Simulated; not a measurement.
Geometry relaxation of C₄Si₂ (charge +1)

C₄Si₂, charge +1, multiplicity 2, computed with UKS PBE-D4/def2-SVP.

The geometry: GFN2-xTB start. Figures and captions count atoms from 1; the log counts them from 0 in places.

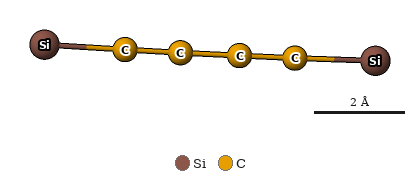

Figure 1. The input geometry (ball-and-stick view, seen at a tilt). Bond lengths as drawn: C–C 1.24 to 1.32 Å and C–Si 1.81 Å.

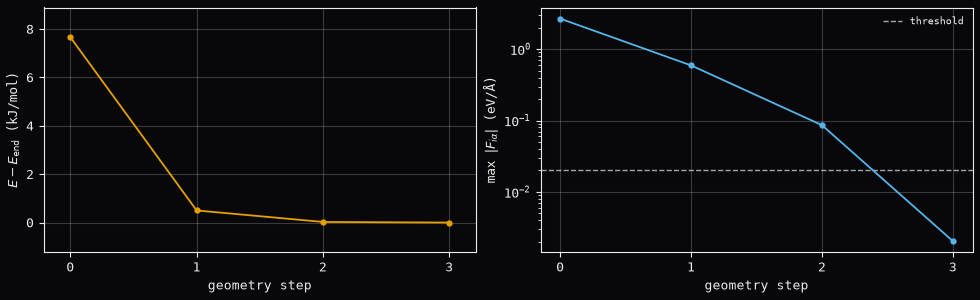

Figure 2. Progress of the relaxation, step by step (the first geometry is step 0 here and step 1 in the log).

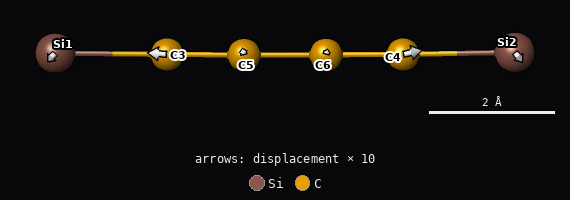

Figure 3. The starting structure with the displacements as white arrows, magnified 10 times (ball-and-stick view, seen at a tilt). The two geometries are laid on each other by the best rigid fit. The energy falls by 7.67 kJ/mol in 3 geometry steps. The largest force component goes from 2.7 to 0.0021 eV/Å. The atom that moves furthest after the best rigid fit is C4 (0.034 Å). Largest moves by element: C 0.034 Å, Si 0.022 Å. Among the contacts that change: C3–C5 1.241 → 1.272 Å, Si1–C3 1.806 → 1.786 Å, C5–C6 1.323 → 1.329 Å. (Atoms are counted from 1 in the order of the input.)

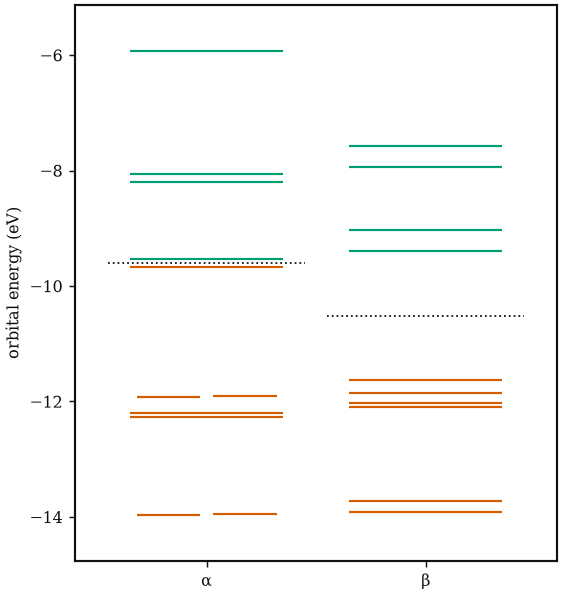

Figure 4. Orbital energies near the frontier for α and β spins; the dotted line parts filled from empty levels, and levels within 0.02 eV of each other stand side by side. α: highest filled −9.67 eV, lowest empty −9.53 eV, 0.14 eV apart; β: highest filled −11.64 eV, lowest empty −9.39 eV, 2.25 eV apart.

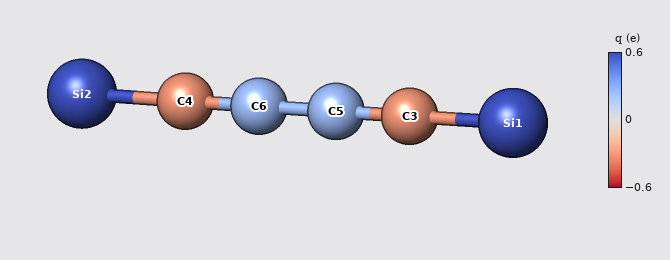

Figure 5. Mulliken charges, as the colour of each atom (ball-and-stick view, seen at a tilt; atoms are numbered from 1 in the order of the input). By element: Si +0.57 and C −0.31 to +0.23 e.

The input that produced these results follows, with the program's output.

### Input file
```yaml
crystal:
  periodic: [false, false, false]
  atoms:
    - {symbol: Si, position_ang: [0.449510, -0.604760, -3.631500]}
    - {symbol: Si, position_ang: [-0.477900, 0.574230, 3.632790]}
    - {symbol: C, position_ang: [0.238690, -0.299190, -1.864080]}
    - {symbol: C, position_ang: [-0.229040, 0.308420, 1.864000]}
    - {symbol: C, position_ang: [0.091720, -0.093760, -0.648760]}
    - {symbol: C, position_ang: [-0.072990, 0.115060, 0.647540]}
basis:
  gaussian: {orbitals: def2-SVP}
total_charge: 1
magnetization: {spin_polarized: true, initial_magnetization: 1}
hamiltonian: {xc: pbe, dispersion: d4}
scf: {lower_state_search: "off"}
output: {orbitals: {seedname: orbitals}}
relax: {f_tol: 0.02, max_steps: 100}
```

Run as:
```bash
dft run in.yaml --threads 4 --pin off --events-out ev --progress --plain --max-ram 8704MiB
```

### Output
```
Functional definition: PBE
  name "PBE"
  cite "Perdew, Burke & Ernzerhof, Phys. Rev. Lett. 77, 3865 (1996) doi:10.1103/PhysRevLett.77.3865"
  parent pbe
  parameter kappa = 0.804
  parameter beta = 0.06672455060314922
  exchange = pbe_x(kappa = kappa, mu = beta*pi^2/3)
  correlation = pbe_c(beta = beta)
these checks for a lower state are left out or cut short: stability, starts, cluster_reference, orbital_swaps, neighbouring_geometries, increment
1024 factors; their error is unknown
mean field evaluation 1: about -19770.3134 eV, gradient 1.0e2 eV
mean field evaluation 2: about -18811.1808 eV, gradient 2.1e2 eV
mean field evaluation 4: about -19710.9348 eV, gradient 1.2e2 eV
mean field evaluation 8: about -19868.4292 eV, gradient 4.9e0 eV
mean field evaluation 16: about -19868.6296 eV, gradient 4.7e-3 eV
mean field evaluation 32: about -19868.6299 eV, gradient 3.8e-3 eV
mean field -19868.62966260 eV, -730.1586726598 hartree, gradient 4.7e-6 eV, S^2 0.757101; 0 other end points of the search recorded, 0 dependent functions left out
the calculation of the forces begins
reference -19868.62969990 eV, -730.1586740306 hartree; 26, 25 occupied and 66, 67 virtual orbitals, 1024 factors
relax step   1: F+E_penalty+E_count = -19868.80780977 eV  Δ(F+E_penalty+E_count) = +0.000e0 eV  max|allowed force component| = 2.680e0 eV/Å  Δτ_max = 0.0000 Å  (94 SCF iters, accepted)
these checks for a lower state are left out or cut short: stability, starts, cluster_reference, orbital_swaps, neighbouring_geometries, increment
1024 factors; their error is unknown
mean field -19868.70529247 eV, -730.1614520060 hartree, gradient 1.9e-6 eV, S^2 0.756680; 0 other end points of the search recorded, 0 dependent functions left out
the calculation of the forces begins
reference -19868.70532984 eV, -730.1614533793 hartree; 26, 25 occupied and 66, 67 virtual orbitals, 1024 factors
relax step   2: F+E_penalty+E_count = -19868.88206407 eV  Δ(F+E_penalty+E_count) = -7.425e-2 eV  max|allowed force component| = 5.930e-1 eV/Å  Δτ_max = 0.0292 Å  (65 SCF iters, accepted)
these checks for a lower state are left out or cut short: stability, starts, cluster_reference, orbital_swaps, neighbouring_geometries, increment
1024 factors; their error is unknown
mean field evaluation 64: about -19868.7101 eV, gradient 6.4e-4 eV
mean field -19868.71009912 eV, -730.1616286472 hartree, gradient 2.3e-6 eV, S^2 0.756391; 0 other end points of the search recorded, 0 dependent functions left out
the calculation of the forces begins
reference -19868.71013646 eV, -730.1616300196 hartree; 26, 25 occupied and 66, 67 virtual orbitals, 1024 factors
relax step   3: F+E_penalty+E_count = -19868.88699011 eV  Δ(F+E_penalty+E_count) = -4.926e-3 eV  max|allowed force component| = 8.625e-2 eV/Å  Δτ_max = 0.0059 Å  (82 SCF iters, accepted)
these checks for a lower state are left out or cut short: stability, starts, cluster_reference, orbital_swaps, neighbouring_geometries, increment
1024 factors; their error is unknown
mean field -19868.71026562 eV, -730.1616347661 hartree, gradient 3.7e-6 eV, S^2 0.756335; 0 other end points of the search recorded, 0 dependent functions left out
the calculation of the forces begins
reference -19868.71030298 eV, -730.1616361389 hartree; 26, 25 occupied and 66, 67 virtual orbitals, 1024 factors
relax step   4: F+E_penalty+E_count = -19868.88725422 eV  Δ(F+E_penalty+E_count) = -2.641e-4 eV  max|allowed force component| = 2.050e-3 eV/Å  Δτ_max = 0.0118 Å  (64 SCF iters, accepted)
Total energy: -19868.88729158 eV, -730.1681403500 hartree
Atom 0 at     0.460767    -0.594789    -3.645440 Å, force     0.000523     0.000542     0.001154 eV/Å
Atom 1 at    -0.466892     0.588501     3.645673 Å, force     0.000905     0.001126    -0.001200 eV/Å
Atom 2 at     0.242075    -0.307575    -1.896355 Å, force    -0.000349     0.000187    -0.000180 eV/Å
Atom 3 at    -0.239905     0.309828     1.896265 Å, force     0.000080    -0.000960     0.000270 eV/Å
Atom 4 at     0.084584    -0.103992    -0.650660 Å, force     0.000616     0.000152    -0.002050 eV/Å
Atom 5 at    -0.080639     0.108026     0.650507 Å, force    -0.001775    -0.001046     0.002006 eV/Å
Dipole moment:    -0.001371    -0.001480     0.000064 e Å
Checks for a lower state left out: stability, starts, cluster_reference, orbital_swaps, neighbouring_geometries, increment
```

### Trajectory as extended XYZ (Å, eV, eV/Å), 4 frames, from step=1 to step=4
```
6
Properties=species:S:1:pos:R:3:forces:R:3 step=1 energy=-19868.80781
Si    0.4495   -0.6048   -3.6315   -0.0411   0.0643   0.3548
Si   -0.4779    0.5742    3.6328    0.0553  -0.0491  -0.3540
C     0.2387   -0.2992   -1.8641    0.3338  -0.4447  -2.6800
C    -0.2290    0.3084    1.8640   -0.3545   0.4148   2.6541
C     0.0917   -0.0938   -0.6488   -0.2138   0.2589   1.6343
C    -0.0730    0.1151    0.6475    0.2203  -0.2442  -1.6092
6
Properties=species:S:1:pos:R:3:forces:R:3 step=2 energy=-19868.88206
Si    0.4538   -0.6060   -3.6519   -0.0277   0.0432   0.2378
Si   -0.4785    0.5795    3.6529    0.0377  -0.0325  -0.2368
C     0.2420   -0.3044   -1.8927    0.0800  -0.0929  -0.5930
C    -0.2334    0.3125    1.8925   -0.0865   0.0886   0.5893
C     0.0909   -0.0960   -0.6528   -0.0715   0.0570   0.4512
C    -0.0747    0.1145    0.6519    0.0680  -0.0635  -0.4484
6
Properties=species:S:1:pos:R:3:forces:R:3 step=3 energy=-19868.88699
Si    0.4552   -0.6029   -3.6471   -0.0048   0.0096   0.0452
Si   -0.4757    0.5810    3.6480    0.0104  -0.0039  -0.0450
C     0.2422   -0.3057   -1.8969    0.0137  -0.0045  -0.0616
C    -0.2348    0.3126    1.8967   -0.0160   0.0059   0.0607
C     0.0892   -0.0978   -0.6518   -0.0233  -0.0003   0.0862
C    -0.0760    0.1129    0.6511    0.0200  -0.0068  -0.0855
6
Properties=species:S:1:pos:R:3:forces:R:3 step=4 energy=-19868.88725
Si    0.4608   -0.5948   -3.6454    0.0005   0.0005   0.0012
Si   -0.4669    0.5885    3.6457    0.0009   0.0011  -0.0012
C     0.2421   -0.3076   -1.8964   -0.0003   0.0002  -0.0002
C    -0.2399    0.3098    1.8963    0.0001  -0.0010   0.0003
C     0.0846   -0.1040   -0.6507    0.0006   0.0002  -0.0021
C    -0.0806    0.1080    0.6505   -0.0018  -0.0010   0.0020
```

### Summary

```tsv
quantity	value
outcome	converged
total energy	−19868.8873 eV
mean-field energy	−19868.7103 eV
dispersion energy	−0.1770 eV
⟨S²⟩	0.756
HOMO (either spin)	−9.67 eV
LUMO (either spin)	−9.53 eV
largest force (length of the vector) at the end	0.003 eV/Å
hardware	4 threads of Arm Neoverse V2, 23 GiB of memory available, shared host
wall time	16 s (CPU time 58 s)
peak memory	0.19 GiB
```
